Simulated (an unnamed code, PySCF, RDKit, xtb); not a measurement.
# CH4N: from the formula to a structure, part 2 of 2

Given the formula CH4N (odd number of electrons) and nothing else, which arrangement of the atoms is the most stable in the gas at 298.15 K, and what are its properties?

xtb, the unnamed code and PySCF; isolated molecules. Earlier steps stand in the parts before.

### 12 Density, orbitals and dipole (PBE0/def2-TZVPD)

input.yaml

```yaml
crystal:
  periodic: [false, false, false]
  atoms:
    - symbol: C
      position_ang: [-0.809872, -0.987440, -2.328767]
    - symbol: N
      position_ang: [0.584173, -0.895254, -2.302728]
    - symbol: H
      position_ang: [-1.234933, -1.992827, -2.184539]
    - symbol: H
      position_ang: [-1.363061, -0.133246, -1.908510]
    - symbol: H
      position_ang: [0.963667, 0.020563, -2.560753]
    - symbol: H
      position_ang: [1.077926, -1.637772, -2.806899]
basis:
  gaussian: {orbitals: def2-TZVPD}
magnetization: {spin_polarized: true, initial_magnetization: 1}
output: {forces: true, orbitals: {seedname: orbitals}}
hamiltonian: {xc: {name: PBE0}}
```

Run with:

```console
$ dft run input.yaml --threads 1 --pin off --max-ram 2610MiB --events-out events.jsonl --progress --plain --runs-dir runs
```

Log (excerpt; [...] marks lines left out):

```text
Warning: RAYON_NUM_THREADS=1 ignored (pool sized by the plan → 1); use --threads N
Functional definition: PBE0
  name "PBE0"
[...]
557 factors; their error is unknown
[...]
mean field -2588.48238436 eV, -95.1249730889 hartree, gradient 1.2e-5 eV, S^2 0.754595; 0 other end points of the search recorded, 0 dependent functions left out
[...]
reference -2588.48241048 eV, -95.1249740489 hartree; 9, 8 occupied and 101, 102 virtual orbitals, 557 factors
Total energy: -2588.48241048 eV, -95.1249740489 hartree
Atom 0 at    -0.809872    -0.987440    -2.328767 Å, force    -0.103464    -0.062920     0.375835 eV/Å
Atom 1 at     0.584173    -0.895254    -2.302728 Å, force     0.157749     0.087900    -0.519028 eV/Å
Atom 2 at    -1.234933    -1.992827    -2.184539 Å, force     0.246521     0.561463    -0.105515 eV/Å
Atom 3 at    -1.363061    -0.133246    -1.908510 Å, force     0.317492    -0.468576    -0.258413 eV/Å
Atom 4 at     0.963667     0.020563    -2.560753 Å, force    -0.273762    -0.572565     0.177323 eV/Å
Atom 5 at     1.077926    -1.637772    -2.806899 Å, force    -0.344536     0.454698     0.329797 eV/Å
Dipole moment:     0.199746     0.031090    -0.116744 e Å
```

Wall time 7.5 s (1 thread of AMD EPYC (Zen 3), shared host).

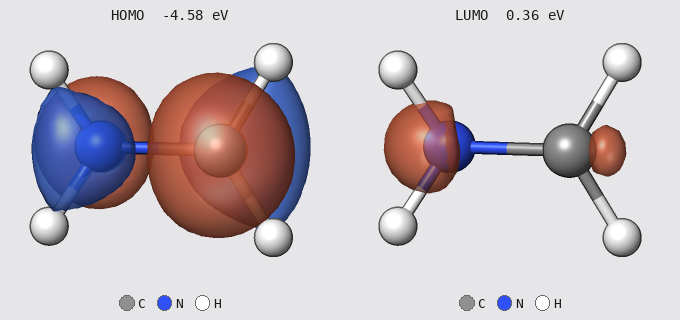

Frontier orbitals of this run (spin up), surfaces at ±0.2 Å^-3/2.

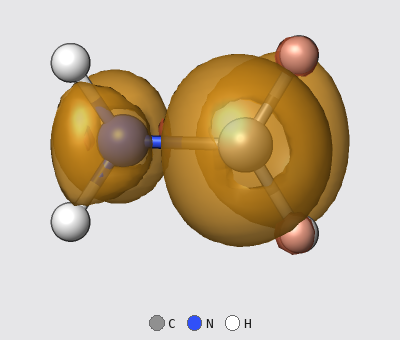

Spin density, surfaces at ±0.03 e/Å³.

### 13 Frequencies after a tight-binding relaxation (GFN2-xTB)

start.xyz

```xyz
6
c782a
C     -0.809872    -0.987440    -2.328767
N      0.584173    -0.895254    -2.302728
H     -1.234933    -1.992827    -2.184539
H     -1.363061    -0.133246    -1.908510
H      0.963667     0.020563    -2.560753
H      1.077926    -1.637772    -2.806899
```

Run with:

```console
$ xtb start.xyz --gfn 2 --ohess tight --uhf 1
```

Log (excerpt; [...] marks lines left out):

```text
* xtb version 6.7.1
[...]
          :  # basis functions                  12          :
[...]
          :  # electrons                        13          :
[...]
          :  Hamiltonian                  GFN2-xTB          :
[...]
          :  net charge                          0          :
          :  unpaired electrons                  1          :
[...]
   *** convergence criteria satisfied after 10 iterations ***
[...]
   *** GEOMETRY OPTIMIZATION CONVERGED AFTER 5 ITERATIONS ***
[...]
   *** convergence criteria satisfied after 3 iterations ***
[...]
         ::                     SUMMARY                     ::
         :::::::::::::::::::::::::::::::::::::::::::::::::::::
         :: total energy              -7.005005613960 Eh    ::
         :: gradient norm              0.000297398776 Eh/a0 ::
         :: HOMO-LUMO gap              8.642093565153 eV    ::
         ::.................................................::
         :: SCC energy                -7.097818049239 Eh    ::
         :: -> isotropic ES            0.008909251821 Eh    ::
         :: -> anisotropic ES          0.002972008688 Eh    ::
         :: -> anisotropic XC          0.005772912441 Eh    ::
         :: -> dispersion             -0.001337891254 Eh    ::
         :: repulsion energy           0.092812435279 Eh    ::
         :: add. restraining           0.000000000000 Eh    ::
         :: total charge              -0.000000000000 e     ::
         :::::::::::::::::::::::::::::::::::::::::::::::::::::
[...]
         7        1.0000           -0.2626860              -7.1481 (HOMO)
         8                          0.0549051               1.4940 (LUMO)
[...]
     #   Z          covCN         q      C6AA      α(0)
     1   6 C        2.762    -0.102    30.540     9.050
     2   7 N        2.630    -0.246    26.413     7.633
     3   1 H        0.926     0.018     2.770     2.602
     4   1 H        0.926     0.018     2.770     2.602
     5   1 H        0.860     0.156     1.360     1.827
     6   1 H        0.860     0.156     1.360     1.827
[...]
          | TOTAL ENERGY               -7.005005613960 Eh   |
          | TOTAL ENTHALPY             -6.952194530148 Eh   |
          | TOTAL FREE ENERGY          -6.979091896813 Eh   |
          | GRADIENT NORM               0.000297402523 Eh/α |
[...]
```

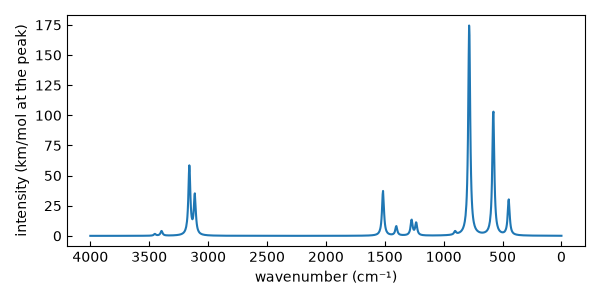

Harmonic infrared spectrum, unscaled, lines broadened by 10 cm⁻¹.

### 14 Electronic excitations (TD-PBE0/def2-SVPD)

job.py

```python
from pyscf import gto, dft, tdscf

mol = gto.M(
    atom=[
    ('C', (-0.809872, -0.987440, -2.328767)),
    ('N', (0.584173, -0.895254, -2.302728)),
    ('H', (-1.234933, -1.992827, -2.184539)),
    ('H', (-1.363061, -0.133246, -1.908510)),
    ('H', (0.963667, 0.020563, -2.560753)),
    ('H', (1.077926, -1.637772, -2.806899)),
],
    basis='def2-svpd',
    spin=1,
    max_memory=1860,
    verbose=3,
)

myscf = dft.UKS(mol)
myscf.xc = 'pbe0'
myscf = myscf.density_fit(auxbasis='def2-universal-jkfit')
myscf.grids.level = 2
myscf.max_cycle = 100
myscf.kernel()
if not myscf.converged:
    myscf = myscf.newton().run(myscf.mo_coeff, myscf.mo_occ)

etot = myscf.e_tot
print(f'total energy: {etot:.8f} hartree')

td = myscf.TDA()
td.nstates = 5
td.kernel()
td.analyze()
roots = td.e * 27.211386
osc = td.oscillator_strength()
print('state   eV      nm      f')
for i, (w, f) in enumerate(zip(roots, osc), 1):
    print('%3d %9.4f %8.1f %9.5f' % (i, w, 1239.842 / w, f))
```

Run with:

```console
$ OMP_NUM_THREADS=1 python job.py
```

Log:

```text
WARN: HOMO -0.138913938874454 >= LUMO -0.138913938874454

converged SCF energy = -95.0253668862778  <S^2> = 0.75428773  2S+1 = 2.0042831
total energy: -95.02536689 hartree
Excitation energies (eV)
[3.84015684 4.8698577  5.34869578 6.49013395 6.79145802]

** Excitation energies and oscillator strengths **
state   eV      nm      f
  1    3.8402    322.9   0.00091
  2    4.8699    254.6   0.01782
  3    5.3487    231.8   0.00259
  4    6.4901    191.0   0.16071
  5    6.7915    182.6   0.00270
```

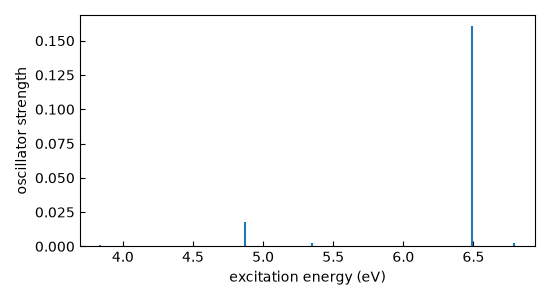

Vertical excitations as sticks.

The roots found:

```tsv
excited state	energy (eV)	strength
1	3.840	0.0009
2	4.870	0.0178
3	5.349	0.0026
4	6.490	0.1607
5	6.791	0.0027
```

### 15 The cation at the same geometry (PBE0/def2-TZVPD)

input.yaml

```yaml
crystal:
  periodic: [false, false, false]
  atoms:
    - symbol: C
      position_ang: [-0.809872, -0.987440, -2.328767]
    - symbol: "N"
      position_ang: [0.584173, -0.895254, -2.302728]
    - symbol: H
      position_ang: [-1.234933, -1.992827, -2.184539]
    - symbol: H
      position_ang: [-1.363061, -0.133246, -1.908510]
    - symbol: H
      position_ang: [0.963667, 0.020563, -2.560753]
    - symbol: H
      position_ang: [1.077926, -1.637772, -2.806899]
basis:
  gaussian:
    orbitals: def2-TZVPD
total_charge: 1
hamiltonian:
  xc: {name: PBE0}
```

Run with:

```console
$ dft run input.yaml --threads 1 --pin off --max-ram 2610MiB --events-out events.jsonl --progress --plain --runs-dir runs
```

Log:

```text
Warning: RAYON_NUM_THREADS=1 ignored (pool sized by the plan → 1); use --threads N
[... 2 set-up lines as earlier in the session ...]
  parameter a = 0.25
  parameter kappa = 0.804
  parameter beta = 0.06672455060314922
  exchange = (1 - a)*pbe_x(kappa = kappa, mu = beta*pi^2/3) + a*exact_x
  correlation = pbe_c(beta = beta)
557 factors; their error is unknown
mean field evaluation 1: about -2571.9720 eV, gradient 7.0e1 eV
mean field evaluation 2: about -2559.6585 eV, gradient 9.4e1 eV
mean field evaluation 4: about -2581.1944 eV, gradient 4.4e0 eV
mean field evaluation 8: about -2581.2236 eV, gradient 5.6e-2 eV
mean field -2581.22363313 eV, -94.8582189012 hartree, gradient 5.5e-5 eV, S^2 0.000000; 0 other end points of the search recorded, 0 dependent functions left out
reference -2581.22365384 eV, -94.8582196624 hartree; 8, 8 occupied and 102, 102 virtual orbitals, 557 factors
Total energy: -2581.22365384 eV, -94.8582196624 hartree
```

Wall time 3.6 s (1 thread of AMD EPYC (Zen 3), shared host).

Difference from the parent: 7.26 eV. Only this spin of the product was run; a higher spin can lie lower.

### 16 The anion at the same geometry (PBE0/def2-TZVPD)

input.yaml

```yaml
crystal:
  periodic: [false, false, false]
  atoms:
    - {symbol: C, position_ang: [-0.809872, -0.987440, -2.328767]}
    - {symbol: N, position_ang: [0.584173, -0.895254, -2.302728]}
    - {symbol: H, position_ang: [-1.234933, -1.992827, -2.184539]}
    - {symbol: H, position_ang: [-1.363061, -0.133246, -1.908510]}
    - {symbol: H, position_ang: [0.963667, 0.020563, -2.560753]}
    - {symbol: H, position_ang: [1.077926, -1.637772, -2.806899]}
basis:
  gaussian:
    orbitals: def2-TZVPD
scf:
  lower_state_search: "off"
hamiltonian:
  xc: {name: PBE0}
total_charge: -1
```

Run with:

```console
$ dft run input.yaml --threads 1 --pin off --max-ram 2610MiB --events-out events.jsonl --progress --plain --runs-dir runs
```

Log (excerpt; [...] marks lines left out):

```text
Warning: RAYON_NUM_THREADS=1 ignored (pool sized by the plan → 1); use --threads N
[... 2 set-up lines as earlier in the session ...]
[...]
557 factors; their error is unknown
[...]
mean field -2586.79429228 eV, -95.0629368492 hartree, gradient 5.5e-6 eV, S^2 0.000000; 0 other end points of the search recorded, 0 dependent functions left out
reference -2586.79432454 eV, -95.0629380346 hartree; 9, 9 occupied and 101, 101 virtual orbitals, 557 factors
Total energy: -2586.79432454 eV, -95.0629380346 hartree
Checks for a lower state left out: stability, starts, cluster_reference, orbital_swaps, neighbouring_geometries, increment
```

Wall time 3.9 s (1 thread of AMD EPYC (Zen 3), shared host).

Parent less the species with the added electron: -1.69 eV. The extra electron isn't bound at this geometry, so the number measures the basis, not the molecule.

### 17 The quartet at the same geometry (PBE0/def2-TZVPD)

input.yaml

```yaml
crystal:
  periodic: [false, false, false]
  atoms:
    - symbol: C
      position_ang: [-0.809872, -0.987440, -2.328767]
    - symbol: "N"
      position_ang: [0.584173, -0.895254, -2.302728]
    - symbol: H
      position_ang: [-1.234933, -1.992827, -2.184539]
    - symbol: H
      position_ang: [-1.363061, -0.133246, -1.908510]
    - symbol: H
      position_ang: [0.963667, 0.020563, -2.560753]
    - symbol: H
      position_ang: [1.077926, -1.637772, -2.806899]
basis:
  gaussian:
    orbitals: def2-TZVPD
magnetization:
  spin_polarized: true
  initial_magnetization: 3
hamiltonian:
  xc: pbe0
```

Run with:

```console
$ dft run input.yaml --threads 1 --pin off --max-ram 2610MiB --events-out events.jsonl --progress --plain --runs-dir runs
```

Log (excerpt; [...] marks lines left out):

```text
Warning: RAYON_NUM_THREADS=1 ignored (pool sized by the plan → 1); use --threads N
[... 7 set-up lines as earlier in the session ...]
557 factors; their error is unknown
mean field evaluation 1: about -2578.9144 eV, gradient 2.2e1 eV
mean field evaluation 2: about -2579.3582 eV, gradient 2.1e1 eV
mean field evaluation 4: about -2581.3798 eV, gradient 8.0e-1 eV
mean field evaluation 8: about -2581.3685 eV, gradient 4.1e-2 eV
mean field evaluation 16: about -2581.3685 eV, gradient 1.1e-4 eV
mean field -2581.36853870 eV, -94.8635440826 hartree, gradient 3.0e-5 eV, S^2 3.756545; 0 other end points of the search recorded, 0 dependent functions left out
reference -2581.36857349 eV, -94.8635453612 hartree; 10, 7 occupied and 100, 103 virtual orbitals, 557 factors
Total energy: -2581.36857349 eV, -94.8635453612 hartree
```

Run time: 6.3 s. Hardware: 1 thread of AMD EPYC (Zen 3), shared host.

It lies 7.11 eV above the doublet.

### 18 Stability of the SCF solution (PBE0/def2-SVP)

job.py

```python
# [CH2]N
from pyscf import gto, dft

molecule = gto.M(
    atom='''
C   -0.809872  -0.987440  -2.328767
N    0.584173  -0.895254  -2.302728
H   -1.234933  -1.992827  -2.184539
H   -1.363061  -0.133246  -1.908510
H    0.963667   0.020563  -2.560753
H    1.077926  -1.637772  -2.806899
''',
    verbose=3,
    spin=1,
    charge=0,
    max_memory=1860,
    basis='def2-svp',
)

mf = dft.UKS(molecule)
mf.xc = 'pbe0'
mf = mf.density_fit(auxbasis='def2-universal-jkfit')
mf.grids.level = 3
mf.max_cycle = 100
mf.kernel()
if not mf.converged:
    mf = mf.newton().run(mf.mo_coeff, mf.mo_occ)

energy = mf.e_tot
print('Final energy', energy)
mo_i, mo_e, stable_i, stable_e = mf.stability(internal=True, external=True, return_status=True)
print('stable: internal', stable_i, 'external', stable_e)
```

Run with:

```console
$ OMP_NUM_THREADS=1 python job.py
```

Log:

```text
WARN: HOMO -0.13664181481538 >= LUMO -0.13664181481538

converged SCF energy = -95.0148659196747  <S^2> = 0.75342612  2S+1 = 2.0034232
Final energy -95.01486591967472
<class 'pyscf.df.df_jk.DFUKS'> wavefunction is stable in the internal stability analysis
<class 'pyscf.df.df_jk.DFUKS'> wavefunction is stable in the real -> complex stability analysis
<class 'pyscf.df.df_jk.DFUKS'> wavefunction has an UHF/UKS -> GHF/GKS instability
stable: internal True external False
```

The stability test raises a flag; for an open shell a flag towards a general spinor solution can be the free rotation of the spin.

### 19 Summary of results

The summary covers parts 1 to 2.

```
                                                      quantity                                                                  value
                                        lowest structure found                                                    [CH2]N, doublet, Cs
                                                 next finalist                               C[NH], doublet, 5.5 kcal/mol higher in G
                     share at equilibrium, among the finalists                                                                100.0 %
                                                        funnel  5 starts, 3 minima at GFN2-xTB, 3 screening runs, 3 relaxed, 3 ranked
harmonic wavenumbers, lowest and highest (PBE-D3(BJ)/def2-SVP)                                                      447 and 3545 cm⁻¹
                           rotational constants, same geometry                                             4.742, 0.9085, 0.7868 cm⁻¹
                               dipole moment (PBE0/def2-TZVPD)                                                                 1.12 D
          HOMO energy (highest over α and β) (PBE0/def2-TZVPD)                                                               -4.58 eV
           LUMO energy (lowest over α and β) (PBE0/def2-TZVPD)                                                               -0.30 eV
                         lowest excitation (TD-PBE0/def2-SVPD)                                                    3.84 eV (f = 0.001)
                  strongest of the states computed, same level                                                    6.49 eV (f = 0.161)
            vertical ionisation energy (to the singlet cation)                                                                7.26 eV
                                    vertical electron affinity                     -1.69 eV (unbound: the value depends on the basis)
                                 vertical quartet less doublet                                                               +7.11 eV
```

In words: The search ends on `[CH2]N`. Among the finalists first place is clear (5.5 kcal/mol); structures outside the list aren't covered. GFN2-xTB, r2SCAN-D4/def2-SVP, PBE-D3(BJ)/def2-SVP, HF/def2-TZVPP and MP2/def2-TZVPP already put its bonding pattern lowest among the structures in one piece; HF/STO-3G favours the doublet C[NH]. The stability test raises a flag; for an open shell a flag towards a general spinor solution can be the free rotation of the spin. Measured bands beside the harmonic value that lies nearest after scaling by 0.96 (printed unscaled): 1609.9 cm⁻¹ (3.2 K; molecule matrix; “A chemical link between methylamine and methylene imine and implications for interstellar glycine formation”, 2022, pmc:9814145), calculated 1568 cm⁻¹; 3042.6 cm⁻¹ (3.2 K; molecule matrix; “A chemical link between methylamine and methylene imine and implications for interstellar glycine formation”, 2022, pmc:9814145), calculated 3187 cm⁻¹; 3403.6 cm⁻¹ (3.2 K; molecule matrix; “A chemical link between methylamine and methylene imine and implications for interstellar glycine formation”, 2022, pmc:9814145), calculated 3545 cm⁻¹. The calculated values lie -2.6 to +4.8 % away; anharmonicity is left out, and bands are matched by nearness alone, so a match can be wrong and a large miss can look smaller than it is. Of 5 measured bands 3 are shown: one to each calculated mode, the highest modes. The search is not exhaustive (a finite list of starts, one conformer a finalist), so a lower isomer can't be ruled out. Patterns outside the rules of the enumeration were met only by chance.
